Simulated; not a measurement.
**The complex S_H-Sr_Mg in MgH2 (Pbcn) at charge −1**

How does the lattice of MgH2 (Pbcn) respond to S_H-Sr_Mg at charge −1, and which states lie at the filling edge? The model is a cell of 72 host atoms with 1 H and 1 Mg taken out and 1 S and 1 Sr put in.

Method: plane-wave PAW DFT, PBEsol; relaxation and single points of a defect supercell at fixed charge in a uniform background.

## (1) Set-up

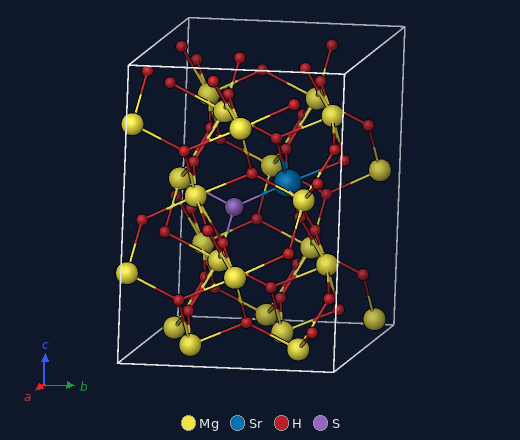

Start, viewed slightly off an axis; magnesium yellow, strontium blue, hydrogen red, sulfur purple.

The cell holds 72 atoms: 23 Mg, 1 Sr, 47 H and 1 S. Cell: a = 10.451 Å, b = 7.009 Å, c = 9.789 Å, α = 90.0°, β = 90.0°, γ = 98.6°. It derives from MgH2 (space group Pbcn). Nearest the centre at fractional (0.452, 0.768, 0.333): Sr11 at 0.95 Å, S35 at 0.96 Å, H17 at 2.16 Å, H32 at 2.23 Å, H65 at 2.27 Å, H25 at 2.29 Å, Mg8 at 2.62 Å, Mg2 at 2.69 Å. The cell carries charge −1.

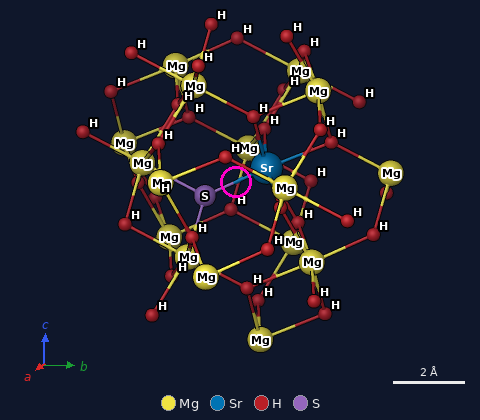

The atoms within 5 Å of the centre. A ring marks the centre wherever it is empty.

Known beforehand: the electronic dielectric constant, (4.23, 4.33, 4.34), and the static one, (11.82, 11.40, 11.83), computed on the host (DFPT, PBEsol).

The cell's shortest repeat is 7.0 Å.

## (2) Relaxation, PBEsol

The atoms start from small random displacements. Forces are taken at one point at (¼, ¼, ¼). The cell holds 1 electron more than the neutral one, with a uniform background that keeps it neutral on the whole.

qm1.relax/input.yaml

```yaml
crystal:
  lattice:
    - [8.95206302, 5.39366888, 0.0]
    - [-4.47603151, 5.39366888, 0.0]
    - [0.0, 0.0, 9.78929049]
  atoms:
    - { symbol: Mg, position: [0.11015604, 0.72031208, 0.375] }
    - { symbol: Mg, position: [0.44348938, 0.38697875, 0.375] }
    - { symbol: Mg, position: [0.77682271, 0.05364542, 0.375] }
    - { symbol: Mg, position: [0.22317729, 0.44635458, 0.125] }
    - { symbol: Mg, position: [0.55651062, 0.11302125, 0.125] }
    - { symbol: Mg, position: [0.88984396, 0.77968792, 0.125] }
    - { symbol: Mg, position: [0.22317729, 0.94635458, 0.125] }
    - { symbol: Mg, position: [0.55651062, 0.61302125, 0.125] }
    - { symbol: Mg, position: [0.88984396, 0.27968792, 0.125] }
    - { symbol: Mg, position: [0.11015604, 0.22031208, 0.375] }
    - { symbol: Sr, position: [0.44348938, 0.88697875, 0.375] }
    - { symbol: Mg, position: [0.77682271, 0.55364542, 0.375] }
    - { symbol: H, position: [0.20797435, 0.68595284, 0.21055013] }
    - { symbol: H, position: [0.54130768, 0.35261951, 0.21055013] }
    - { symbol: H, position: [0.87464102, 0.01928618, 0.21055013] }
    - { symbol: H, position: [0.27868955, 0.32738325, 0.28944987] }
    - { symbol: H, position: [0.61202289, 0.99404992, 0.28944987] }
    - { symbol: H, position: [0.94535622, 0.66071658, 0.28944987] }
    - { symbol: H, position: [0.12535898, 0.48071382, 0.46055013] }
    - { symbol: H, position: [0.45869232, 0.14738049, 0.46055013] }
    - { symbol: H, position: [0.79202565, 0.81404716, 0.46055013] }
    - { symbol: H, position: [0.05464378, 0.83928342, 0.03944987] }
    - { symbol: H, position: [0.38797711, 0.50595008, 0.03944987] }
    - { symbol: H, position: [0.72131045, 0.17261675, 0.03944987] }
    - { symbol: H, position: [0.27868955, 0.82738325, 0.46055013] }
    - { symbol: H, position: [0.61202289, 0.49404992, 0.46055013] }
    - { symbol: H, position: [0.94535622, 0.16071658, 0.46055013] }
    - { symbol: H, position: [0.20797435, 0.18595284, 0.03944987] }
    - { symbol: H, position: [0.54130768, 0.85261951, 0.03944987] }
    - { symbol: H, position: [0.87464102, 0.51928618, 0.03944987] }
    - { symbol: H, position: [0.05464378, 0.33928342, 0.21055013] }
    - { symbol: H, position: [0.38797711, 0.00595008, 0.21055013] }
    - { symbol: H, position: [0.72131045, 0.67261675, 0.21055013] }
    - { symbol: H, position: [0.12535898, 0.98071382, 0.28944987] }
    - { symbol: S, position: [0.45869232, 0.64738049, 0.28944987] }
    - { symbol: H, position: [0.79202565, 0.31404716, 0.28944987] }
    - { symbol: Mg, position: [0.11015604, 0.72031208, 0.875] }
    - { symbol: Mg, position: [0.44348938, 0.38697875, 0.875] }
    - { symbol: Mg, position: [0.77682271, 0.05364542, 0.875] }
    - { symbol: Mg, position: [0.22317729, 0.44635458, 0.625] }
    - { symbol: Mg, position: [0.55651062, 0.11302125, 0.625] }
    - { symbol: Mg, position: [0.88984396, 0.77968792, 0.625] }
    - { symbol: Mg, position: [0.22317729, 0.94635458, 0.625] }
    - { symbol: Mg, position: [0.55651062, 0.61302125, 0.625] }
    - { symbol: Mg, position: [0.88984396, 0.27968792, 0.625] }
    - { symbol: Mg, position: [0.11015604, 0.22031208, 0.875] }
    - { symbol: Mg, position: [0.44348938, 0.88697875, 0.875] }
    - { symbol: Mg, position: [0.77682271, 0.55364542, 0.875] }
    - { symbol: H, position: [0.20797435, 0.68595284, 0.71055013] }
    - { symbol: H, position: [0.54130768, 0.35261951, 0.71055013] }
    - { symbol: H, position: [0.87464102, 0.01928618, 0.71055013] }
    - { symbol: H, position: [0.27868955, 0.32738325, 0.78944987] }
    - { symbol: H, position: [0.61202289, 0.99404992, 0.78944987] }
    - { symbol: H, position: [0.94535622, 0.66071658, 0.78944987] }
    - { symbol: H, position: [0.12535898, 0.48071382, 0.96055013] }
    - { symbol: H, position: [0.45869232, 0.14738049, 0.96055013] }
    - { symbol: H, position: [0.79202565, 0.81404716, 0.96055013] }
    - { symbol: H, position: [0.05464378, 0.83928342, 0.53944987] }
    - { symbol: H, position: [0.38797711, 0.50595008, 0.53944987] }
    - { symbol: H, position: [0.72131045, 0.17261675, 0.53944987] }
    - { symbol: H, position: [0.27868955, 0.82738325, 0.96055013] }
    - { symbol: H, position: [0.61202289, 0.49404992, 0.96055013] }
    - { symbol: H, position: [0.94535622, 0.16071658, 0.96055013] }
    - { symbol: H, position: [0.20797435, 0.18595284, 0.53944987] }
    - { symbol: H, position: [0.54130768, 0.85261951, 0.53944987] }
    - { symbol: H, position: [0.87464102, 0.51928618, 0.53944987] }
    - { symbol: H, position: [0.05464378, 0.33928342, 0.71055013] }
    - { symbol: H, position: [0.38797711, 0.00595008, 0.71055013] }
    - { symbol: H, position: [0.72131045, 0.67261675, 0.71055013] }
    - { symbol: H, position: [0.12535898, 0.98071382, 0.78944987] }
    - { symbol: H, position: [0.45869232, 0.64738049, 0.78944987] }
    - { symbol: H, position: [0.79202565, 0.31404716, 0.78944987] }
  host:
    repeats: [1, 1, 2]
    atoms:
      - { symbol: Mg, position: [0.11015604, 0.72031208, 0.75] }
      - { symbol: Mg, position: [0.44348938, 0.38697875, 0.75] }
      # ... 34 more atoms of the perfect host
total_charge: -1
basis:
  ecutwfc: 420
  xc_grid: 2
hamiltonian:
  xc: pbesol
kpoints:
  mp_grid: { grid: [1, 1, 1], shift: [0.25, 0.25, 0.25] }
scf:
  occupations: { method: fixed }
  max_iter: 60
output:
  forces: true
  charged_corrections:
    epsilon: [4.23, 4.33, 4.34]
    static_epsilon: [11.82, 11.4, 11.83]
    defect_position: [0.452128, 0.768102, 0.332547]
relax:
  f_tol: 0.03
  max_steps: 80
  random_displacement: { seed: 8135 }
checkpoint:
  write: "../qm1.relax.run"
  compress: false
  write_wavefunctions: true
  write_every: 100000
```

Launch:

```
dft run input.yaml --threads 2 --pin off --max-ram 3768MiB --backend cpu --events-out ev --progress --plain --runs-dir out
```

Numbers of over 12 decimals in the logs are rounded to 6 here.

The program printed:

```text
[... repeated set-up lines and file paths are left out, and long positions are rounded to six places ...]
Engine: dft, x86_64-unknown-linux-gnu
Pseudopotentials: kind: paw
Pseudopotential: Mg, paw, valence charge 10, recommended cutoff 420 eV (normal), Mg.paw
Pseudopotential: Sr, paw, valence charge 10, recommended cutoff 420 eV (normal), Sr.paw
Pseudopotential: H, paw, valence charge 1, recommended cutoff 420 eV (normal), H.paw
Pseudopotential: S, paw, valence charge 6, recommended cutoff 420 eV (normal), S.paw
Functional definition: PBEsol
  exchange = pbesol_x
  correlation = pbesol_c
Crystal: 72 atoms, lattice volume = 709.006 Å³
Basis set: ecut = 420 eV, 13899 PW (Γ), exchange–correlation on 144×96×144 points (8 copies of the dense FFT grid, shifted against one another)
Bands: 219, of which v1, the nominal top of the filled ones, is band 147 counted from 1 (146 counted from 0)
Symmetry: 1 space group operations
k-points: 1
Non-local potential: Mg, projectors of the file, l = 0: 3, l = 1: 2, l = 2: 1
Non-local potential: Sr, projectors of the file, l = 0: 3, l = 1: 2, l = 2: 2
Non-local potential: H, projectors of the file, l = 0: 2, l = 1: 1
Non-local potential: S, projectors of the file, l = 0: 2, l = 1: 2, l = 2: 2
PAW form: soft (Blöchl's): semilocal exchange-correlation on the pseudo side does not see the compensation charge
PAW frozen core: Mg, regenerated for the run's functional, and the local potential with it (the file was generated under x = pbe(κ = 0.804, μ = 0.219515), c = pbe(β = 0.066725))
PAW frozen core: Sr, regenerated for the run's functional, and the local potential with it (the file was generated under x = pbe(κ = 0.804, μ = 0.219515), c = pbe(β = 0.066725))
PAW frozen core: S, regenerated for the run's functional, and the local potential with it (the file was generated under x = pbe(κ = 0.804, μ = 0.219515), c = pbe(β = 0.066725))
PAW one-centre angular grid: Mg, 110 points (default); XC on 64 Gauss nodes
PAW one-centre angular grid: Sr, 110 points (default); XC on 64 Gauss nodes
PAW one-centre angular grid: H, 110 points (default); XC on 64 Gauss nodes
PAW one-centre angular grid: S, 110 points (default); XC on 64 Gauss nodes
Initial density: superposition of atomic densities (neutral atoms scaled as one to the charged cell's electrons: chi_scale 0, normalization atom), corrected by the library's trained network
Initial wavefunctions: pseudopotential atomic-orbital guess
Functional: x = pbesol(κ = 0.804, μ = 0.123457), c = pbesol(β = 0.046)
SCF iter   1: F=—  HF=-49087.182416 eV  |F-HF|=—  |Δ(HF+E_count)|=         —  Δρ=1.20e-2  dr2=7.98e-1  ethr=1.77e-3  ⟨swp⟩=6.0  Hψ=656  notcnv=0  defer=69
preconditioner: auto → Resta (q_TF=auto, 2.356 Å⁻¹)  ε∞=2.8  [insulator: Δε(μ)=2.444 eV  Ē_g=10.577 eV  n_scr=156 (ndim 8)  ℏωp=14.1 eV  f_vac=0.000  ε∞_Penn≈2.8]
SCF iter   2: F=—  HF=-49086.900405 eV  |F-HF|=—  |Δ(HF+E_count)|=   2.82e-1  Δρ=5.48e-3  dr2=1.74e-1  ethr=2.71e-4  ⟨swp⟩=2.0  Hψ=280  notcnv=0  defer=70
SCF iter   3: F=—  HF=-49086.845590 eV  |F-HF|=—  |Δ(HF+E_count)|=   5.48e-2  Δρ=9.43e-4  dr2=8.01e-3  ethr=5.92e-5  ⟨swp⟩=4.0  Hψ=284  notcnv=0  defer=70
SCF iter   4: F=—  HF=-49086.844538 eV  |F-HF|=—  |Δ(HF+E_count)|=   1.05e-3  Δρ=2.19e-4  dr2=4.43e-4  ethr=2.72e-6  ⟨swp⟩=2.0  Hψ=282  notcnv=0  defer=70
SCF iter   5: F=—  HF=-49086.844540 eV  |F-HF|=—  |Δ(HF+E_count)|=   1.94e-6  Δρ=7.33e-5  dr2=3.57e-5  ethr=1.51e-7  ⟨swp⟩=2.0  Hψ=278  notcnv=0  defer=70
SCF iter   6: F=-49086.844554 eV  HF=-49086.844554 eV  |F-HF|=2.13e-7  |Δ(HF+E_count)|=   1.44e-5  Δρ=1.48e-5  dr2=2.05e-6  ethr=7.65e-9  ⟨swp⟩=4.0  Hψ=572  notcnv=0
SCF 1 converged in 6 iterations: F = -49086.844554 eV  dr2 = 2.05e-6
  greatest PAW one-centre occupation: 1.000 electrons in one spin orbital (limit 2), on the Mg atom at site 7 (counted from 0), in its partial waves of l = 1
relax step   1: F+E_penalty+E_count = -49086.84455411 eV  Δ(F+E_penalty+E_count) = +0.000e0 eV  max|allowed force component| = 1.015e1 eV/Å  Δτ_max = 0.0000 Å  (6 SCF iters, dr2 threshold 2.25e-5 eV, accepted)
[... the SCF cycles and remarks between the steps are left out from here to the last step ...]
relax step   2: F+E_penalty+E_count = -49091.44842570 eV  Δ(F+E_penalty+E_count) = -4.604e0 eV  max|allowed force component| = 3.797e0 eV/Å  Δτ_max = 0.1950 Å  (5 SCF iters, dr2 threshold 1.00e-4 eV, accepted)
relax step   3: F+E_penalty+E_count = -49095.01507830 eV  Δ(F+E_penalty+E_count) = -3.567e0 eV  max|allowed force component| = 1.406e0 eV/Å  Δτ_max = 0.1949 Å  (5 SCF iters, dr2 threshold 1.00e-4 eV, accepted)
relax step   4: F+E_penalty+E_count = -49096.92871362 eV  Δ(F+E_penalty+E_count) = -1.914e0 eV  max|allowed force component| = 6.905e-1 eV/Å  Δτ_max = 0.1947 Å  (5 SCF iters, dr2 threshold 1.00e-4 eV, accepted)
relax step   5: F+E_penalty+E_count = -49097.64820988 eV  Δ(F+E_penalty+E_count) = -7.195e-1 eV  max|allowed force component| = 3.512e-1 eV/Å  Δτ_max = 0.1949 Å  (5 SCF iters, dr2 threshold 6.54e-5 eV, accepted)
relax step   6: F+E_penalty+E_count = -49098.01461810 eV  Δ(F+E_penalty+E_count) = -3.664e-1 eV  max|allowed force component| = 3.794e-1 eV/Å  Δτ_max = 0.2000 Å  (5 SCF iters, dr2 threshold 2.98e-5 eV, accepted)
relax step   7: F+E_penalty+E_count = -49098.24427746 eV  Δ(F+E_penalty+E_count) = -2.297e-1 eV  max|allowed force component| = 1.847e-1 eV/Å  Δτ_max = 0.1948 Å  (5 SCF iters, dr2 threshold 3.72e-5 eV, accepted)
relax step   8: F+E_penalty+E_count = -49098.35253209 eV  Δ(F+E_penalty+E_count) = -1.083e-1 eV  max|allowed force component| = 1.165e-1 eV/Å  Δτ_max = 0.2000 Å  (5 SCF iters, dr2 threshold 8.08e-6 eV, accepted)
relax step   9: F+E_penalty+E_count = -49098.38155428 eV  Δ(F+E_penalty+E_count) = -2.902e-2 eV  max|allowed force component| = 7.838e-2 eV/Å  Δτ_max = 0.1295 Å  (5 SCF iters, dr2 threshold 3.22e-6 eV, accepted)
relax step  10: F+E_penalty+E_count = -49098.38709366 eV  Δ(F+E_penalty+E_count) = -5.539e-3 eV  max|allowed force component| = 3.290e-2 eV/Å  Δτ_max = 0.0323 Å  (5 SCF iters, dr2 threshold 2.44e-6 eV, accepted)
SCF iter   1: F=—  HF=-49098.388019 eV  |F-HF|=—  |Δ(HF+E_count)|=         —  Δρ=5.63e-4  dr2=1.61e-3  ethr=4.94e-6  ⟨swp⟩=5.0  Hψ=333  notcnv=0  defer=70
SCF iter   2: F=—  HF=-49098.387722 eV  |F-HF|=—  |Δ(HF+E_count)|=   2.97e-4  Δρ=2.98e-4  dr2=4.69e-4  ethr=5.46e-7  ⟨swp⟩=1.0  Hψ=227  notcnv=0  defer=70
SCF iter   3: F=—  HF=-49098.387628 eV  |F-HF|=—  |Δ(HF+E_count)|=   9.42e-5  Δρ=2.01e-5  dr2=2.45e-6  ethr=1.60e-7  ⟨swp⟩=2.0  Hψ=229  notcnv=0  defer=68
SCF iter   4: F=—  HF=-49098.387748 eV  |F-HF|=—  |Δ(HF+E_count)|=   1.20e-4  Δρ=5.93e-6  dr2=2.32e-7  ethr=3.40e-11  ⟨swp⟩=5.0  Hψ=718  notcnv=0
SCF iter   5: F=-49098.387748 eV  HF=-49098.387748 eV  |F-HF|=1.82e-9  |Δ(HF+E_count)|=   6.12e-8  Δρ=1.14e-6  dr2=1.30e-8  ethr=3.40e-11  ⟨swp⟩=4.0  Hψ=572  notcnv=0
SCF 11 converged in 5 iterations: F = -49098.387748 eV  dr2 = 1.30e-8
relax step  11: F+E_penalty+E_count = -49098.38774791 eV  Δ(F+E_penalty+E_count) = -6.542e-4 eV  max|allowed force component| = 8.299e-3 eV/Å  Δτ_max = 0.0104 Å  (5 SCF iters, accepted)
NSCF: frozen V_eff on 1 k-points
the band table was solved once a step of the walk had ended and its energy, with any forces and stress, was formed, with the checks that follow a solve (1071 applications of the Hamiltonian). They found nothing against the state; [...]
SCF converged after 5 iterations
Free energy (F): -49098.387748 eV
Harris-Foulkes:  -49098.387748 eV  (|F-HF|=1.82e-9)
Internal energy: -49098.387748 eV  (E = F + TS)
E sigma→0 (E₀):  -49098.387748 eV
Fermi energy:    3.322157 eV
--- Per-component energies (eV) ---
  E_band       = -8524.263126
  E_kinetic    = 2773.311269
  E_local      = -39730.833299  (includes V_loc(G=0)·N_el)
  E_nonlocal   = 2503.009620
  E_hartree    = 14144.101928
  E_xc         = -1368.912587
  E_vxc        = -1680.464540  (∫ρ·V_xc dr)
  E_paw        = -9712.706793  (= ΣΔE_a)
  E_vpaw       = -677.432306  (= ΣTr[D̂ρ^β])
  E_aug_tail   = -0.057388  (compensation charges beyond the density's cutoff)
  E_ewald      = -17707.850626
  E_core_change = 1.550129  (= ΣΔE_core)
  E_smearing   = -0.000000  (= −TS)
  E_closure    = -0.000000  (closes the sum)
  E_deformation_potential = -11.046366  (in the stress; not in F)
  Σ components = -49098.387748   (vs F -49098.387748, Δ=0.00e0)
--- Forces (eV/Å), atoms counted from 1 ---
  atom   1  Mg     0.00212033     0.00224627     0.00228977
  atom   2  Mg     0.00199914    -0.00099427     0.00175069
  [... 5 atoms left out ...]
  atom   8  Mg     0.00041834     0.00256514    -0.00566300
  [... 2 atoms left out ...]
  atom  11  Sr    -0.00126552     0.00317275     0.00113145
  [... 1 atom left out ...]
  atom  13  H     -0.00643328    -0.00554083    -0.00167127
  [... 3 atoms left out ...]
  atom  17  H      0.00068089     0.00073415     0.00143179
  [... 7 atoms left out ...]
  atom  25  H     -0.00274696     0.00053845     0.00225786
  [... 6 atoms left out ...]
  atom  32  H      0.00307735    -0.00045182    -0.00269320
  [... 2 atoms left out ...]
  atom  35  S      0.00680838    -0.00615829     0.00829868
  [... 23 atoms left out ...]
  atom  59  H      0.00229571     0.00059572    -0.00036027
  [... 5 atoms left out ...]
  atom  65  H      0.00124604     0.00122282    -0.00002125
  [... 7 atoms left out ...]
  max |Σ_I F_I| component: 1.89e-5 eV/Å
--- Charged-cell corrections in eV (Makov–Payne, q = -1.000 e, ε = [11.820, 11.400, 11.830]) ---
  F (periodic)     = -49098.387748  (uncorrected; the corrections below are reported, never added to it)
  E_corr1          = +0.187454  (monopole, q²α_M/2ε̄L, of the cell on which ε is isotropic)
  F Makov-Payne    = -49098.200294  (F + E_corr1; no measured alignment; for a localised charge, not one spread in a band: unchecked)
  no potential alignment in this run, which stands beside a crystal: run the host's input off dft write-host-input, and read the two finished runs by dft place-levels (neither reads a slab, a wire or a sheet, whose cell leaves a vacuum)
--- Band table (eV) ---
  k-point 0: bands = ["-70.8222", "-70.7995", "-70.7564", "-70.7325", [... 211 left out ...] "13.3957", "13.4691", "13.5371", "13.6602"]
--- Relaxed structure (11 steps of the walk, 11 accepted, 0 SCFs on fresh bases) ---
  F+E_penalty+E_count = -49098.38774791 eV   max|allowed force component| = 8.299e-3 eV/Å
  atoms:
    - { symbol: Mg, position: [0.112267, 0.687914, 0.370813] }
    - { symbol: Mg, position: [0.453718, 0.433200, 0.384154] }
    [... 5 atoms left out ...]
    - { symbol: Mg, position: [0.556520, 0.616604, 0.109675] }
    [... 2 atoms left out ...]
    - { symbol: Sr, position: [0.391927, 0.993328, 0.396751] }
    [... 1 atom left out ...]
    - { symbol: H, position: [0.126185, 0.652902, 0.171671] }
    [... 3 atoms left out ...]
    - { symbol: H, position: [0.608256, 1.014814, 0.284785] }
    [... 7 atoms left out ...]
    - { symbol: H, position: [0.251785, 0.766379, 0.501849] }
    [... 6 atoms left out ...]
    - { symbol: H, position: [0.383893, 0.062115, 0.168318] }
    [... 2 atoms left out ...]
    - { symbol: S, position: [0.373318, 0.668448, 0.250825] }
    [... 23 atoms left out ...]
    - { symbol: H, position: [0.394177, 0.516346, 0.557001] }
    [... 5 atoms left out ...]
    - { symbol: H, position: [0.555296, 0.891393, 0.543899] }
    [... 7 atoms left out ...]
```

It took 54 s on 2 threads of Intel Xeon 6975P-C (Granite Rapids), shared host; peak memory 1.2 GiB.

Relaxation path:

```
step  energy less that of the first step (eV)  largest force component (eV/Å)
   1                                   0.0000                         10.1457
   2                                  -4.6039                          3.7966
   3                                  -8.1705                          1.4058
   4                                 -10.0842                          0.6905
   5                                 -10.8037                          0.3512
   6                                 -11.1701                          0.3794
   7                                 -11.3997                          0.1847
   8                                 -11.5080                          0.1165
   9                                 -11.5370                          0.0784
  10                                 -11.5425                          0.0329
  11                                 -11.5432                          0.0083
```

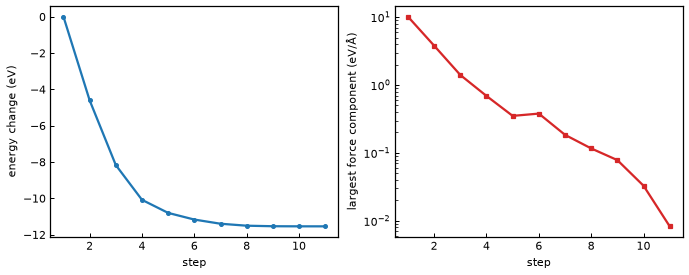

Energy and largest force along the relaxation.

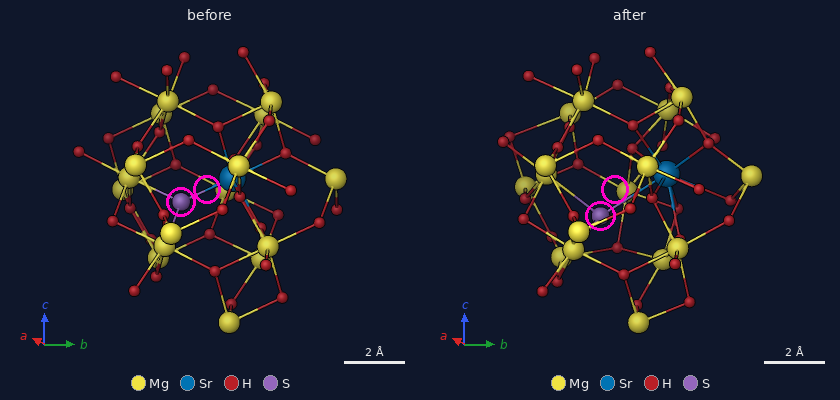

Before and after: the atoms that start within 5 Å of the centre. S35, which moves most, is ringed if it is among them. A ring with no atom in it marks the empty centre.

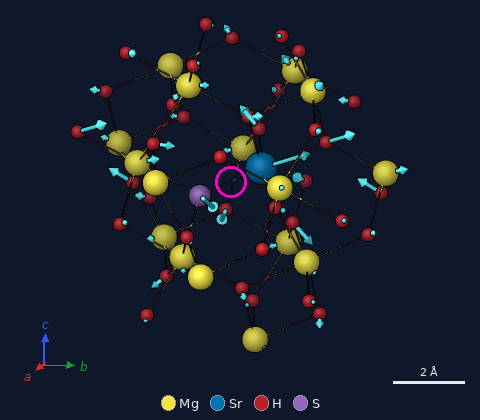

Displacements in the relaxation from the typed sites near the centre, exaggerated, the mean shift taken out; the longest in the cell stands for 1.01 Å. A ring marks the centre wherever it is empty.

The atoms that moved most (Å, from the sites as typed, ahead of the random displacement, the mean shift of all atoms taken out):

```
atom      dx      dy      dz  length
 S35  -0.859  -0.359  -0.382   1.006
Sr11  -0.938   0.284   0.209   1.002
 H13  -0.584  -0.631  -0.384   0.942
 H20   0.031   0.775   0.276   0.823
 H25   0.032  -0.486   0.401   0.631
 H32  -0.288   0.269  -0.417   0.574
 H16   0.412  -0.248   0.283   0.558
 H34   0.438   0.058   0.147   0.465
```

The largest force component ends at 0.0083 eV/Å, within the tolerance of 0.03 eV/Å. The energy fell by 11.54 eV, counted from the randomly displaced start.

The atoms nearest to the centre after the run:

```
atom  distance (Å)
 S35         1.278
Sr11         1.892
 H17         2.242
 Mg2         2.404
 H65         2.431
 H25         2.669
 Mg8         2.725
 H26         2.735
 H32         2.789
```

(Part 1 of 2 ends here.)

[Logs are printed without paths, hosts, clocks, repeated set-up lines and the standing remarks that a program may print on its own settings, such as how far it seeks lower states.]

[Hosts, paths, dates, database ids (printed as entryN), source tags and the programs' standing remarks are cut or masked in the printed files.]

[A defect's name tells the site on which it was built; relaxed atoms can leave that site.]

[For some hosts the program warned that the k-mesh of the response run may be too coarse for force constants and the static dielectric constant; such warnings are not shown here.]
